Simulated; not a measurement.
**Single-point calculation of HfO$_{2}$ (part 1 of 2)**

System: HfO$_{2}$ (slab, 24 atoms in the cell).
Method: DFT PBE+D3(BJ), scalar-relativistic, plane waves, PAW, no spin polarisation.

The structure derives from a Materials Project entry. It belongs to a series of runs on one base structure; here: the slab at its places in the relaxed adsorbed structure. Figures and captions count atoms from 1; the log counts them from 0 in places.

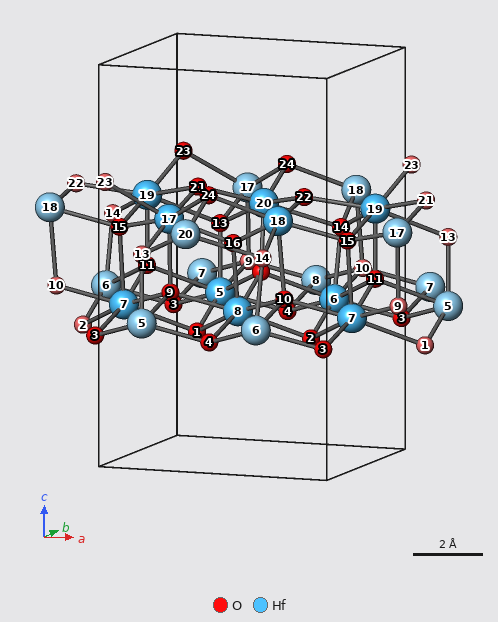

*The structure as given in the input (ball-and-stick view of the cell of the calculation, with the vacuum cut short, seen slightly off an axis; neighbours outside the cell are drawn fainter; atoms are numbered from 1 in the order of the input). An atom can appear more than once, as a periodic image.*

**Input file**
```yaml
crystal:
  lattice:
    - [7.1747300957, 0.0, 0.0]
    - [0.0, 6.3274197349, 0.0]
    - [0.0, 0.0, 24.9955884623]
  atoms:
    - { symbol: O, position: [0.25, 0.526746358, 0.3200564776] }
    - { symbol: O, position: [0.75, 0.526746358, 0.3200564776] }
    - { symbol: O, position: [0.0, 0.9554113506, 0.332485023] }
    - { symbol: O, position: [0.5, 0.9554113506, 0.332485023] }
    - { symbol: Hf, position: [0.25, 0.8214384724, 0.3558268302] }
    - { symbol: Hf, position: [0.75, 0.8214384724, 0.3558268302] }
    - { symbol: Hf, position: [0.0, 0.3214384724, 0.3558268302] }
    - { symbol: Hf, position: [0.5, 0.3214384724, 0.3558268302] }
    - { symbol: O, position: [0.25, 0.1874655942, 0.3791686374] }
    - { symbol: O, position: [0.75, 0.1874655942, 0.3791686374] }
    - { symbol: O, position: [0.0, 0.6161305868, 0.3915971828] }
    - { symbol: O, position: [0.5, 0.6161305868, 0.3915971828] }
    - { symbol: O, position: [0.2429806223, 0.8438415535, 0.4368329647] }
    - { symbol: O, position: [0.7673933447, 0.8577796717, 0.4402903219] }
    - { symbol: O, position: [-0.0018065854, 0.2708625376, 0.4498061694] }
    - { symbol: O, position: [0.4981469094, 0.2656520627, 0.4389200404] }
    - { symbol: Hf, position: [0.2593779525, 0.1448677614, 0.4683015357] }
    - { symbol: Hf, position: [0.7320081003, 0.1567577133, 0.4728546666] }
    - { symbol: Hf, position: [-0.0002081744, 0.6209960255, 0.4747481222] }
    - { symbol: Hf, position: [0.4935061917, 0.6726095834, 0.4713395851] }
    - { symbol: O, position: [0.2681580821, 0.4877714724, 0.4938019213] }
    - { symbol: O, position: [0.7277271257, 0.5048878234, 0.4883211704] }
    - { symbol: O, position: [0.0574779038, 0.9152855002, 0.5171291021] }
    - { symbol: O, position: [0.4922819649, 0.9707942213, 0.5064645078] }
basis:
  ecutwfc: 420
kpoints:
  mp_grid: { grid: [2, 3, 1] }
hamiltonian:
  xc: pbe
  dispersion: d3bj
scf:
  occupations: { method: gaussian, width: 0.05 }
output:
  forces: true
  eigenvalues: true
  write_density: true
  volumetric_format: npy
efield:
  axis: 3
  dipole_correction: true
  ramp_width: 0.04
```

Run on 4 threads of Intel Xeon @ 2.70GHz, 189 GiB of memory available, shared host.

Command:
```bash
dft run input.yaml --threads 4 --pin off --max-ram 10240MiB --backend cpu --events-out ev --progress --plain --runs-dir out
```

**The program's output**
```
Engine: dft, x86_64-unknown-linux-gnu
Pseudopotentials: kind: paw
Pseudopotential: O, paw, valence charge 6, recommended cutoff 420 eV (normal), O.paw
Pseudopotential: Hf, paw, valence charge 26, recommended cutoff 420 eV (normal), Hf.paw
Functional definition: PBE
  parameter kappa = 0.804
  parameter beta = 0.06672455060314922
  exchange = pbe_x(kappa = kappa, mu = beta*pi^2/3)
  correlation = pbe_c(beta = beta)
Crystal: 24 atoms, lattice volume = 1134.738 Å³
Basis set: ecut = 420 eV, 22161 PW (Γ), exchange–correlation on 96×90×360 points (8 copies of the dense FFT grid, shifted against one another)
Bands: 183, of which v1, the nominal top of the filled ones, is band 152 counted from 1 (151 counted from 0)
Symmetry: 1 space group operations
Space group: P1 (ITA 1), of the structure as read, at distance tolerance 1.0e-4 Å
k-points: 4 of 6 (time reversal used)
Non-local potential: O, projectors of the file, l = 0: 2, l = 1: 2, l = 2: 1
Non-local potential: Hf, projectors of the file, l = 0: 3, l = 1: 2, l = 2: 2, l = 3: 3
PAW form: soft (Blöchl's): semilocal exchange-correlation on the pseudo side does not see the compensation charge
PAW one-centre angular grid: O, 110 points (default); XC on 64 Gauss nodes
PAW one-centre angular grid: Hf, 590 points (default); XC on 64 Gauss nodes
Initial density: superposition of atomic densities (neutral atoms: chi_scale 0, normalization atom), corrected by the library's trained network
Initial wavefunctions: pseudopotential atomic-orbital guess
Functional: x = pbe(κ = 0.804, μ = 0.2195149727645171), c = pbe(β = 0.06672455060314922)
SCF iter   1: F=—  HF=-134888.118627 eV  |F-HF|=—  |Δ(HF+E_count)|=         —  Δρ=2.80e-3  dr2=9.02e-2  ethr=1.77e-3  p=-0.050 e·Å  D=-7.96e-3 V/Å  ΔV_dip=0.20 eV  dr2_dipole=4.30e-4  V_vac-E_F(+/−)=4.42/4.22 eV  ⟨swp⟩=7.5  Hψ=2780  notcnv=0  defer=23
efield: sawtooth ramp at fractional position 0.8986 (placed from the atoms, in the widest stretch of the axis that holds none; the zero of the levels goes with the place), width 0.0400; the density the first Hamiltonian is built on has a dipole p = -0.050 e·Å; the dipole correction subtracts the counter field D = -7.96e-3 V/Å, which shifts the + side's vacuum level by +0.20 eV against the − side's; the planar-averaged density in the ramp window peaks in size at 2.4e-6 e/Å³
preconditioner: auto → Resta (q_TF=auto, 2.191 Å⁻¹)  ε∞=2.2  [insulator: Δε(μ)=2.783 eV  Ē_g=17.325 eV  σ=0.050 eV  W_gap=1.00  n_scr=204 (ndim 8)  ℏωp=18.7 eV  f_vac=0.722  D(μ)=0.00/eV (n_scr^D=0)  ε∞_Penn≈2.2  vacuum switching on, ρ_ref=2.2e-2 e/Å³]
SCF iter   2: F=—  HF=-134888.144894 eV  |F-HF|=—  |Δ(HF+E_count)|=   2.63e-2  Δρ=2.30e-3  dr2=4.76e-2  ethr=2.97e-5  p=-0.029 e·Å  D=-4.70e-3 V/Å  ΔV_dip=0.12 eV  dr2_dipole=1.26e-6  V_vac-E_F(+/−)=4.29/4.17 eV  ⟨swp⟩=3.0  Hψ=1533  notcnv=0  defer=101
SCF iter   3: F=—  HF=-134888.138404 eV  |F-HF|=—  |Δ(HF+E_count)|=   6.49e-3  Δρ=7.73e-4  dr2=4.65e-3  ethr=1.57e-5  p=-0.029 e·Å  D=-4.62e-3 V/Å  ΔV_dip=0.12 eV  dr2_dipole=8.32e-7  V_vac-E_F(+/−)=4.31/4.20 eV  ⟨swp⟩=2.0  Hψ=1064  notcnv=0  defer=101
SCF iter   4: F=—  HF=-134888.140798 eV  |F-HF|=—  |Δ(HF+E_count)|=   2.39e-3  Δρ=4.44e-4  dr2=2.23e-3  ethr=1.53e-6  p=-0.028 e·Å  D=-4.40e-3 V/Å  ΔV_dip=0.11 eV  dr2_dipole=4.57e-5  V_vac-E_F(+/−)=4.25/4.14 eV  ⟨swp⟩=3.0  Hψ=1530  notcnv=0  defer=101
SCF iter   5: F=—  HF=-134888.140685 eV  |F-HF|=—  |Δ(HF+E_count)|=   1.13e-4  Δρ=9.78e-5  dr2=9.20e-5  ethr=7.33e-7  p=-0.023 e·Å  D=-3.66e-3 V/Å  ΔV_dip=0.09 eV  dr2_dipole=7.32e-7  V_vac-E_F(+/−)=4.25/4.16 eV  ⟨swp⟩=2.0  Hψ=1054  notcnv=0  defer=101
SCF iter   6: F=—  HF=-134888.140789 eV  |F-HF|=—  |Δ(HF+E_count)|=   1.04e-4  Δρ=5.35e-5  dr2=2.58e-5  ethr=3.03e-8  p=-0.023 e·Å  D=-3.72e-3 V/Å  ΔV_dip=0.09 eV  dr2_dipole=1.80e-7  V_vac-E_F(+/−)=4.24/4.15 eV  ⟨swp⟩=2.2  Hψ=1274  notcnv=0  defer=101
SCF iter   7: F=—  HF=-134888.140793 eV  |F-HF|=—  |Δ(HF+E_count)|=   4.17e-6  Δρ=2.42e-5  dr2=4.88e-6  ethr=8.48e-9  p=-0.023 e·Å  D=-3.68e-3 V/Å  ΔV_dip=0.09 eV  dr2_dipole=3.53e-8  V_vac-E_F(+/−)=4.24/4.15 eV  ⟨swp⟩=2.0  Hψ=1111  notcnv=0  defer=101
SCF iter   8: F=—  HF=-134888.140796 eV  |F-HF|=—  |Δ(HF+E_count)|=   2.92e-6  Δρ=7.56e-6  dr2=4.68e-7  ethr=1.60e-9  p=-0.023 e·Å  D=-3.70e-3 V/Å  ΔV_dip=0.09 eV  dr2_dipole=2.11e-9  V_vac-E_F(+/−)=4.24/4.15 eV  ⟨swp⟩=2.8  Hψ=1087  notcnv=0  defer=101
SCF iter   9: F=-134888.140797 eV  HF=-134888.140797 eV  |F-HF|=1.45e-7  |Δ(HF+E_count)|=   7.00e-7  Δρ=2.90e-6  dr2=7.60e-8  ethr=3.29e-11  p=-0.023 e·Å  D=-3.69e-3 V/Å  ΔV_dip=0.09 eV  dr2_dipole=6.97e-10  V_vac-E_F(+/−)=4.24/4.15 eV  ⟨swp⟩=18.2  Hψ=4102  notcnv=0
SCF 1 converged in 9 iterations: F = -134888.140797 eV  dr2 = 7.60e-8
  greatest PAW one-centre occupation: 0.999 electrons in one spin orbital (limit 2), on the Hf atom at site 16 (counted from 0), in its partial waves of l = 0
SCF converged after 9 iterations
Free energy (F): -134888.140797 eV
Harris-Foulkes:  -134888.140797 eV  (|F-HF|=1.45e-7)
Internal energy: -134888.140797 eV  (E = F + TS)
E sigma→0 (E₀):  -134888.140797 eV
Fermi energy:    0.955462 eV
Dipole field:    D = -0.003707 V/Å  (p = -0.023247 e·Å, saw-weighted, corrected)
Work function:   Φ+ = 4.2399 eV   Φ− = 4.1473 eV
Levels:          The Fermi level and band energies are counted from a zero that moves with the ramp; work functions are not
--- Per-component energies (eV) ---
  E_band       = -4770.645983
  E_kinetic    = 6140.711052
  E_local      = -518946.349115  (includes V_loc(G=0)·N_el)
  E_nonlocal   = -9180.260663
  E_hartree    = 254996.149304
  E_xc         = -3569.983604
  E_vxc        = -3621.512295  (∫ρ·V_xc dr)
  E_paw        = -57938.058085  (= ΣΔE_a)
  E_vpaw       = 10844.568944  (= ΣTr[D̂ρ^β])
  E_aug_tail   = 0.039494  (compensation charges beyond the density's cutoff)
  E_efield     = 0.000043  (sawtooth field / dipole correction)
  E_vefield    = -0.136011  (∫n·V_field dr)
  E_ewald      = 193613.108655
  E_disp       = -3.497878  (pairwise vdW)
  E_smearing   = -0.000000  (= −TS)
  E_closure    = 0.000000  (closes the sum)
  Σ components = -134888.140797   (vs F -134888.140797, Δ=0.00e0)
--- Forces (eV/Å), atoms counted from 1 ---
  atom   1  O     -0.03445988    -0.69219024    -0.03024703
  atom   2  O      0.03434875    -0.50074873    -0.05639451
  atom   3  O     -0.10644174     0.82318227    -0.71831579
  atom   4  O      0.09161756     0.86318302    -0.61059179
  atom   5  Hf    -0.23831997    -1.48702662    -0.29445111
  atom   6  Hf     0.38333353    -1.22736445     0.63396274
  atom   7  Hf    -0.22145079     1.32969149     0.49802620
  atom   8  Hf     0.18659051     1.16347190    -0.13605108
  atom   9  O     -0.70385282    -0.22821983     0.07451258
  atom  10  O      0.50537252    -0.04724684     0.10138659
  atom  11  O     -0.11042258    -0.56653404     0.76808922
  atom  12  O      0.25067394     0.70441292     0.41534158
  atom  13  O      0.79479013    -0.35112941    -0.82336410
  atom  14  O     -0.47368131     0.11479228    -0.23631375
  atom  15  O     -0.41532474     0.12634621     0.11950082
  atom  16  O      0.72057465     0.04801781     0.01504626
  atom  17  Hf    -1.70599280    -1.45912341     1.14648891
  atom  18  Hf     0.30508367    -1.11294574    -1.52264750
  atom  19  Hf     1.02533456     3.31632345    -0.33232324
  atom  20  Hf    -0.68651514     0.58282418    -0.17030379
  atom  21  O     -0.44845021    -0.13119768     0.43474463
  atom  22  O      0.93393453    -1.05314008     1.51900337
  atom  23  O     -0.86035282    -0.50516800    -0.95232468
  atom  24  O      0.77360442     0.28984988     0.15723670
  max |Σ_I F_I| component: 6.03e-5 eV/Å
--- Band table (eV) ---
  k-point 0: bands = ["-62.7839", "-62.6373", "-62.4546", "-62.2209", "-62.1642", "-62.1222", "-61.9813", "-61.7960", "-31.6598", "-31.5195", "-31.4769", "-31.4254", "-31.3473", "-31.3092", "-31.2739", "-31.1405", "-31.0946", "-31.0407", "-31.0333", "-31.0190", "-30.9667", "-30.9236", "-30.8434", "-30.8016", "-30.7850", "-30.7739", "-30.7492", "-30.7062", "-30.6298", "-30.6278", "-30.4922", "-30.4715", "-19.4431", "-18.6776", "-18.5824", "-18.3668", "-18.2885", "-18.1802", "-18.0375", "-17.9693",
      "-17.7700", "-17.5382", "-17.4955", "-17.4156", "-17.4003", "-16.5728", "-16.4823", "-15.3074", "-12.7215", "-12.7154", "-12.7042", "-12.6707", "-12.6631", "-12.6079", "-12.5977", "-12.5841", "-12.5755", "-12.5662", "-12.5263", "-12.5248", "-12.4612", "-12.4545", "-12.3793", "-12.3691", "-12.3623", "-12.3346", "-12.3316", "-12.2794", "-12.2617", "-12.1772", "-12.1743", "-12.1354", "-12.1271", "-12.1081", "-12.0747", "-12.0651", "-12.0548", "-12.0540", "-12.0475", "-12.0363",
      "-12.0272", "-12.0222", "-12.0206", "-12.0074", "-11.9998", "-11.9873", "-11.9775", "-11.9726", "-11.9299", "-11.9107", "-11.8974", "-11.8914", "-11.8784", "-11.8626", "-11.8536", "-11.8212", "-11.8063", "-11.6908", "-11.6879", "-11.6786", "-11.6654", "-11.6512", "-11.6332", "-11.6123", "-6.5688", "-6.3946", "-6.2819", "-6.2173", "-6.1638", "-5.9706", "-5.8693", "-5.7915", "-5.5803", "-5.3790", "-5.2593", "-5.2045", "-5.0957", "-5.0069", "-4.9472", "-4.6522",
      "-4.3945", "-4.2352", "-4.2026", "-4.0436", "-3.9236", "-3.8776", "-3.6852", "-3.5621", "-3.4659", "-3.3950", "-3.2911", "-3.2236", "-3.1218", "-3.0006", "-2.8963", "-2.8539", "-2.7513", "-2.7050", "-2.5985", "-2.5731", "-2.5216", "-2.3989", "-2.3148", "-2.1562", "-2.0484", "-1.9401", "-1.7467", "-1.6153", "-1.5107", "-1.2963", "-0.7007", "-0.4866", "2.3012", "2.7025", "2.8037", "2.9061", "3.0444", "3.2006", "3.2622", "3.2955",
      "3.3576", "3.3972", "3.4581", "3.8086", "3.8467", "3.8836", "4.0042", "4.1098", "4.1506", "4.2247", "4.3607", "4.4692", "4.7211", "4.8630", "4.9150", "5.0351", "5.0955", "5.2575", "5.3350", "5.3376", "5.6479", "5.6852", "5.7298"]
```

Timing: the PBE+D3(BJ) single point behind this (24 atoms in its input) needed 31 s on 4 threads of Intel Xeon at 2.7 GHz. The machine was shared, so the time is rough. The program was a development build.
